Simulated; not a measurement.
# AlGaH₃N: single points with varied inputs

How do the results and run time of AlGaH₃N respond when the settings are drawn wide?

Computed with an electronic-structure code, Gaussian basis. Level: the settings change from run to run.

## (1) The geometry

The geometry comes from an earlier relaxation with PBE0-D4 in a triple-zeta def2 set; it is a stationary point.

6 atoms, charge 0, spin multiplicity 1.

Atoms are counted from 1 here; the program's logs count them from 0.

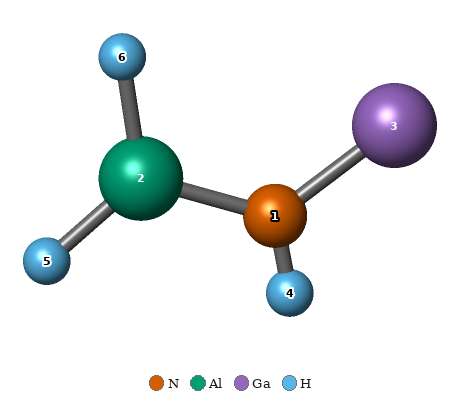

The structure; nitrogen orange, aluminium teal, gallium purple, hydrogen blue; atoms are numbered from 1 in the order of the file.

## (2) r2SCAN50/pcseg-2

Options: unrestricted orbitals, D3(BJ) dispersion.

File in.yaml:

```yaml
crystal:
  periodic: [false, false, false]
  atoms:
    - {symbol: N, position_ang: [-0.808042, -0.340126, 0.109772]}
    - {symbol: Al, position_ang: [0.796071, 0.272419, -0.357796]}
    - {symbol: Ga, position_ang: [-1.526125, -0.380635, 1.859989]}
    - {symbol: H, position_ang: [-1.402606, -0.705416, -0.628358]}
    - {symbol: H, position_ang: [1.296768, 0.257572, -1.862334]}
    - {symbol: H, position_ang: [1.686033, 0.832186, 0.832627]}
basis:
  gaussian: {orbitals: pcseg-2}
magnetization: {spin_polarized: true, initial_magnetization: 0}
hamiltonian: {xc: {name: r2SCAN50}, dispersion: d3bj}
```

Launch:

```
$ dft run in.yaml --threads 2 --pin off --events-out ev --progress --plain --max-ram 4352MiB
```

Standard output:

```text
Warning: the engine holds no damping parameters fitted to this dispersion correction and functional, so the run takes those fitted to r2scan50 beside the three-body term, which d3bj leaves out (hamiltonian.dispersion, under Limitations)
Functional definition: r2SCAN50
  name "r2SCAN50"
  cite "Bursch, Neugebauer, Ehlert & Grimme, J. Chem. Phys. 156, 134105 (2022) doi:10.1063/5.0086040"
  cite "Furness, Kaplan, Ning, Perdew & Sun, J. Phys. Chem. Lett. 11, 8208 (2020) doi:10.1021/acs.jpclett.0c02405"
  cite "Furness, Kaplan, Ning, Perdew & Sun, J. Phys. Chem. Lett. 11, 9248 (2020) doi:10.1021/acs.jpclett.0c03077"
  parent r2scan
  parameter a = 0.5
  parameter k0 = 0.174
  parameter k1 = 0.065
  parameter a1 = 4.9479
  exchange = (1 - a)*r2scan_x(k0 = k0, k1 = k1, a1 = a1) + a*exact_x
  correlation = r2scan_c
1062 factors; their error is unknown
mean field evaluation 1: about -60503.5195 eV, gradient 4.4e1 eV
mean field evaluation 2: about -60489.4563 eV, gradient 6.5e1 eV
mean field evaluation 4: about -60511.4493 eV, gradient 7.3e-1 eV
mean field evaluation 8: about -60512.1342 eV, gradient 4.3e-2 eV
mean field evaluation 16: about -60512.1342 eV, gradient 3.5e-5 eV
mean field -60512.13423426 eV, -2223.7799165112 hartree, gradient 3.5e-5 eV, S^2 0.000000; 1 other end points of the search recorded, 0 dependent functions left out
reference -60512.13424679 eV, -2223.7799169718 hartree; 27, 27 occupied and 122, 122 virtual orbitals, 1062 factors
Total energy: -60512.17922421 eV, -2223.7815698614 hartree
```

Wall time 11 s (2 threads of Arm Neoverse V1, shared host); peak memory 0.49 GiB.

⟨S²⟩ 0.000.

## (3) CCSD/def2-SVPD

Options: charge -1, multiplicity 2, a grid of angular degree 11, 4 DIIS vectors, the search for lower states set to light.

Edit in.yaml of step 2 so:

```diff
@@ -10,4 +10,7 @@
 basis:
-  gaussian: {orbitals: pcseg-2}
-magnetization: {spin_polarized: true, initial_magnetization: 0}
-hamiltonian: {xc: {name: r2SCAN50}, dispersion: d3bj}
+  gaussian: {orbitals: def2-SVPD, final_grid: {core_spheres: 5, valence_spheres: 4, degree: 11}}
+total_charge: -1
+magnetization: {spin_polarized: true, initial_magnetization: 1}
+hamiltonian: {xc: {name: HF}}
+correlation: {method: ccsd, diis_vectors: 4}
+scf: {lower_state_search: light}
```

Launched as before.

Standard output:

```text
Functional definition: HF
  name "HF"
  cite "Fock, Z. Phys. 61, 126 (1930) doi:10.1007/BF01340294"
  parent pbe
  exchange = exact_x
  correlation = 0
1005 factors; integrals over basis functions are off by at most 1.0e-3 eV
mean field evaluation 1: about -60435.3931 eV, gradient 1.1e1 eV
mean field evaluation 2: about -60435.4314 eV, gradient 1.1e1 eV
mean field evaluation 4: about -60436.7715 eV, gradient 2.2e0 eV
mean field evaluation 8: about -60436.8866 eV, gradient 2.6e-1 eV
mean field evaluation 16: about -60436.8927 eV, gradient 1.3e-6 eV
mean field evaluation 32: about -60436.8927 eV, gradient 1.0e-2 eV
mean field evaluation 64: about -60436.8779 eV, gradient 8.3e-1 eV
mean field evaluation 96: about -60436.5554 eV, gradient 3.7e-2 eV
mean field evaluation 128: about -60435.1092 eV, gradient 8.5e0 eV
mean field evaluation 160: about -60436.2888 eV, gradient 2.3e-1 eV
mean field evaluation 192: about -60436.2913 eV, gradient 2.3e-1 eV
mean field evaluation 224: about -60436.5272 eV, gradient 4.0e-1 eV
mean field evaluation 256: about -60435.9505 eV, gradient 5.7e-1 eV
mean field evaluation 288: about -60436.0563 eV, gradient 2.8e-1 eV
mean field evaluation 320: about -60432.9140 eV, gradient 4.3e0 eV
mean field evaluation 352: about -60432.7191 eV, gradient 1.6e-1 eV
mean field evaluation 384: about -60434.1432 eV, gradient 1.6e-2 eV
mean field evaluation 416: about -60433.5269 eV, gradient 8.7e-1 eV
mean field -60436.89273039 eV, -2221.0148422448 hartree, gradient 3.7e-6 eV, S^2 0.776079; 16 other end points of the search recorded, 0 dependent functions left out
determinant -60436.89273039 eV, -2221.0148422448 hartree, with singles and doubles -60449.96676999 eV, -2221.4953043381 hartree
determinant -60436.55544121 eV, -2221.0024470959 hartree, with singles and doubles -60449.66076545 eV, -2221.4840588786 hartree
determinant -60436.06207233 eV, -2220.9843161241 hartree, with singles and doubles -60449.07938359 eV, -2221.4626934893 hartree
determinant -60435.45750186 eV, -2220.9620985688 hartree, with singles and doubles -60448.39599023 eV, -2221.4375792465 hartree
determinant -60434.14318147 eV, -2220.9137981855 hartree, with singles and doubles -60446.73403231 eV, -2221.3765034195 hartree
determinant -60436.89273039 eV, -2221.0148422448 hartree, with singles and doubles -60449.93925036 eV, -2221.4942930102 hartree
determinant -60436.55544121 eV, -2221.0024470959 hartree, with singles and doubles -60449.66819455 eV, -2221.4843318928 hartree
15 core orbitals not correlated: weight in the atoms' cores, before any rotation towards them, 1.000 or more for the frozen orbitals, at most 0.000 for the correlated occupied ones
reference -60436.89273039 eV, -2221.0148422448 hartree; 13, 12 occupied and 78, 79 virtual orbitals, 1005 factors
second order -12.56116937 eV of doubles, -0.00000000 eV of singles
cycle   1  -13.04651612 eV  change    3.8e-6 eV  update   4.1e-6
Total energy: -60449.93924651 eV, -2221.4942928688 hartree
```

Run time: 92 s. Hardware: 2 threads of Arm Neoverse V1, shared host; peak memory 0.87 GiB.

⟨S²⟩ 0.776, T1 0.019.

## (4) wB97X-V/def2-TZVP

This run has charge +1, multiplicity 2, coordinates scaled by 1.05, density fitting with cc-pVTZ-jkfit.

File in.yaml:

```yaml
crystal:
  periodic: [false, false, false]
  atoms:
    - {symbol: N, position_ang: [-0.848444, -0.357132, 0.115260]}
    - {symbol: Al, position_ang: [0.835874, 0.286040, -0.375686]}
    - {symbol: Ga, position_ang: [-1.602431, -0.399667, 1.952989]}
    - {symbol: H, position_ang: [-1.472737, -0.740687, -0.659776]}
    - {symbol: H, position_ang: [1.361606, 0.270450, -1.955451]}
    - {symbol: H, position_ang: [1.770335, 0.873796, 0.874258]}
basis:
  gaussian: {orbitals: def2-TZVP, fitting: {mean_field: cc-pVTZ-jkfit}}
total_charge: 1
magnetization: {spin_polarized: true, initial_magnetization: 1}
hamiltonian: {xc: {name: wB97X-V}}
output: {forces: true}
```

The command is unchanged.

Standard output:

```text
Functional definition: wB97X-V
  name "wB97X-V"
  cite "Mardirossian & Head-Gordon, Phys. Chem. Chem. Phys. 16, 9904 (2014) doi:10.1039/C3CP54374A"
  cite "Becke, J. Chem. Phys. 107, 8554 (1997) doi:10.1063/1.475007"
  cite "Vydrov & Van Voorhis, J. Chem. Phys. 133, 244103 (2010) doi:10.1063/1.3521275"
  parameter omega = 0.3/bohr
  parameter cx = 0.167
  parameter cx1 = 0.603
  parameter cx2 = 1.194
  parameter css0 = 0.556
  parameter css1 = -0.257
  parameter cos0 = 1.219
  parameter cos1 = -1.850
  parameter b = 6.0
  parameter c = 0.01
  exchange = spin_sum(e_x_unif_sr(omega)*poly(b97_u_x, 1 - cx, cx1, cx2)) + cx*exact_x_sr(omega) + exact_x_lr(omega)
  correlation = spin_sum(e_c_pw_same_spin*poly(b97_u_same, css0, css1))
      + integral(e_c_pw_opposite_spin*poly(b97_u_opposite, cos0, cos1)) + vv10(b, c)
497 factors; integrals over basis functions are off by at most 5.2e-1 eV
497 factors; integrals over basis functions are off by at most 4.5e-5 eV
mean field evaluation 1: about -60482.4351 eV, gradient 6.5e1 eV
mean field evaluation 2: about -60425.6052 eV, gradient 1.1e2 eV
mean field evaluation 4: about -60499.8755 eV, gradient 4.6e0 eV
mean field evaluation 8: about -60500.0260 eV, gradient 2.1e-1 eV
mean field evaluation 16: about -60500.0309 eV, gradient 5.1e-4 eV
mean field evaluation 32: about -60499.9214 eV, gradient 5.6e-1 eV
mean field -60500.03090700 eV, -2223.3351274386 hartree, gradient 1.1e-6 eV, S^2 0.763999; 2 other end points of the search recorded, 0 dependent functions left out
the calculation of the forces begins
reference -60500.03090541 eV, -2223.3351273800 hartree; 27, 26 occupied and 107, 108 virtual orbitals, 497 factors
Total energy: -60500.03090541 eV, -2223.3351273800 hartree
Atom 0 at    -0.848444    -0.357132     0.115260 Å, force    -0.832113    -0.375623    -0.139069 eV/Å
Atom 1 at     0.835874     0.286040    -0.375686 Å, force     1.096886     0.484549     0.112908 eV/Å
Atom 2 at    -1.602431    -0.399667     1.952989 Å, force     0.752361     0.019472    -1.985150 eV/Å
Atom 3 at    -1.472737    -0.740687    -0.659776 Å, force     0.588384     0.498737     1.635479 eV/Å
Atom 4 at     1.361606     0.270450    -1.955451 Å, force    -0.722526    -0.146049     1.066954 eV/Å
Atom 5 at     1.770335     0.873796     0.874258 Å, force    -0.882992    -0.481085    -0.691122 eV/Å
Dipole moment:    -0.460639    -0.154490     0.275532 e Å
```

Wall time 26 s (2 threads of Arm Neoverse V1, shared host); peak memory 0.49 GiB.

Largest force 2.123 eV/Å, ⟨S²⟩ 0.764.

## (5) B97M-V/def2-mTZVP

Options: unrestricted orbitals, high accuracy.

File in.yaml:

```yaml
crystal:
  periodic: [false, false, false]
  atoms:
    - {symbol: N, position_ang: [-0.808042, -0.340126, 0.109772]}
    - {symbol: Al, position_ang: [0.796071, 0.272419, -0.357796]}
    - {symbol: Ga, position_ang: [-1.526125, -0.380635, 1.859989]}
    - {symbol: H, position_ang: [-1.402606, -0.705416, -0.628358]}
    - {symbol: H, position_ang: [1.296768, 0.257572, -1.862334]}
    - {symbol: H, position_ang: [1.686033, 0.832186, 0.832627]}
basis:
  gaussian: {orbitals: def2-mTZVP}
magnetization: {spin_polarized: true, initial_magnetization: 0}
hamiltonian: {xc: {name: B97M-V}}
accuracy: high
```

Launched as before.

Standard output:

```text
Functional definition: B97M-V
  name "B97M-V"
  cite "Mardirossian & Head-Gordon, J. Chem. Phys. 142, 074111 (2015) doi:10.1063/1.4907719"
  cite "Becke, J. Chem. Phys. 107, 8554 (1997) doi:10.1063/1.475007"
  cite "Vydrov & Van Voorhis, J. Chem. Phys. 133, 244103 (2010) doi:10.1063/1.3521275"
  # Of w^i u^j: cxij and so on, Table III.
  parameter cx00 = 1.000
  parameter cx01 = 1.308
  parameter cx02 = 1.901
  parameter cx10 = 0.416
  parameter cx11 = 3.070
  parameter css00 = 1.000
  parameter css02 = -1.855
  parameter css10 = -5.668
  parameter css32 = -20.497
  parameter css42 = -20.364
  parameter cos00 = 1.000
  parameter cos01 = 1.573
  parameter cos03 = -6.298
  parameter cos10 = 2.535
  parameter cos32 = -6.427
  parameter b = 6.0
  parameter c = 0.01
  gx(w, u) = cx00 + cx01*u + cx02*u^2 + (cx10 + cx11*u)*w
  gss(w, u) = css00 + css02*u^2 + css10*w + (css32*w^3 + css42*w^4)*u^2
  gos(w, u) = cos00 + cos01*u + cos03*u^3 + cos10*w + cos32*w^3*u^2
  exchange = spin_sum(e_x_unif_s*gx(b97_w, b97_u_x))
  correlation = spin_sum(e_c_pw_mod_same_spin*gss(b97_w, b97_u_same))
      + integral(e_c_pw_mod_opposite_spin*gos(b97_w_opposite, b97_u_opposite)) + vv10(b, c)
1629 factors; integrals over basis functions are off by at most 4.5e-9 eV
mean field evaluation 1: about -60491.3852 eV, gradient 5.4e1 eV
mean field evaluation 2: about -60400.4550 eV, gradient 1.1e2 eV
mean field evaluation 4: about -60503.1456 eV, gradient 6.7e0 eV
mean field evaluation 8: about -60503.4522 eV, gradient 1.7e-1 eV
mean field evaluation 16: about -60503.4523 eV, gradient 2.8e-5 eV
mean field -60503.45229705 eV, -2223.4608612037 hartree, gradient 5.4e-8 eV, S^2 0.000000; 0 other end points of the search recorded, 0 dependent functions left out
reference -60503.45230260 eV, -2223.4608614077 hartree; 27, 27 occupied and 59, 59 virtual orbitals, 1629 factors
Total energy: -60503.45230260 eV, -2223.4608614077 hartree
```

Wall time 36 s (2 threads of Arm Neoverse V1, shared host); peak memory 0.78 GiB.

⟨S²⟩ 0.000.

## (6) BHLYP/aug-pcseg-2

Set apart from the defaults: unrestricted orbitals, D3(BJ) dispersion, high accuracy.

Edit in.yaml of step 5 so:

```diff
@@ -10,5 +10,5 @@
 basis:
-  gaussian: {orbitals: def2-mTZVP}
+  gaussian: {orbitals: aug-pcseg-2}
 magnetization: {spin_polarized: true, initial_magnetization: 0}
-hamiltonian: {xc: {name: B97M-V}}
+hamiltonian: {xc: {name: BHLYP}, dispersion: d3bj}
 accuracy: high
```

Same command.

Standard output:

```text
Functional definition: BHLYP
  name "BHLYP"
  cite "Becke, J. Chem. Phys. 98, 1372 (1993) doi:10.1063/1.464304"
  cite "Becke, Phys. Rev. A 38, 3098 (1988) doi:10.1103/PhysRevA.38.3098"
  cite "Lee, Yang & Parr, Phys. Rev. B 37, 785 (1988) doi:10.1103/PhysRevB.37.785"
  parameter a = 0.5
  exchange = (1 - a)*b88_x + a*exact_x
  correlation = lyp_c
3406 factors; integrals over basis functions are off by at most 4.4e-9 eV
mean field evaluation 1: about -60505.2795 eV, gradient 4.9e1 eV
mean field evaluation 2: about -60482.2521 eV, gradient 7.7e1 eV
mean field evaluation 4: about -60515.0344 eV, gradient 9.7e-1 eV
mean field evaluation 8: about -60515.0923 eV, gradient 3.4e-2 eV
mean field evaluation 16: about -60515.0923 eV, gradient 4.4e-6 eV
mean field -60515.09230964 eV, -2223.8886237766 hartree, gradient 1.1e-8 eV, S^2 0.000000; 0 other end points of the search recorded, 0 dependent functions left out
reference -60515.09233780 eV, -2223.8886248112 hartree; 27, 27 occupied and 197, 197 virtual orbitals, 3406 factors
Total energy: -60515.30167857 eV, -2223.8963179427 hartree
```

Wall time 39 s (2 threads of Arm Neoverse V1, shared host); peak memory 1.6 GiB.

⟨S²⟩ 0.000.

(Continued in part 2 of 2.)
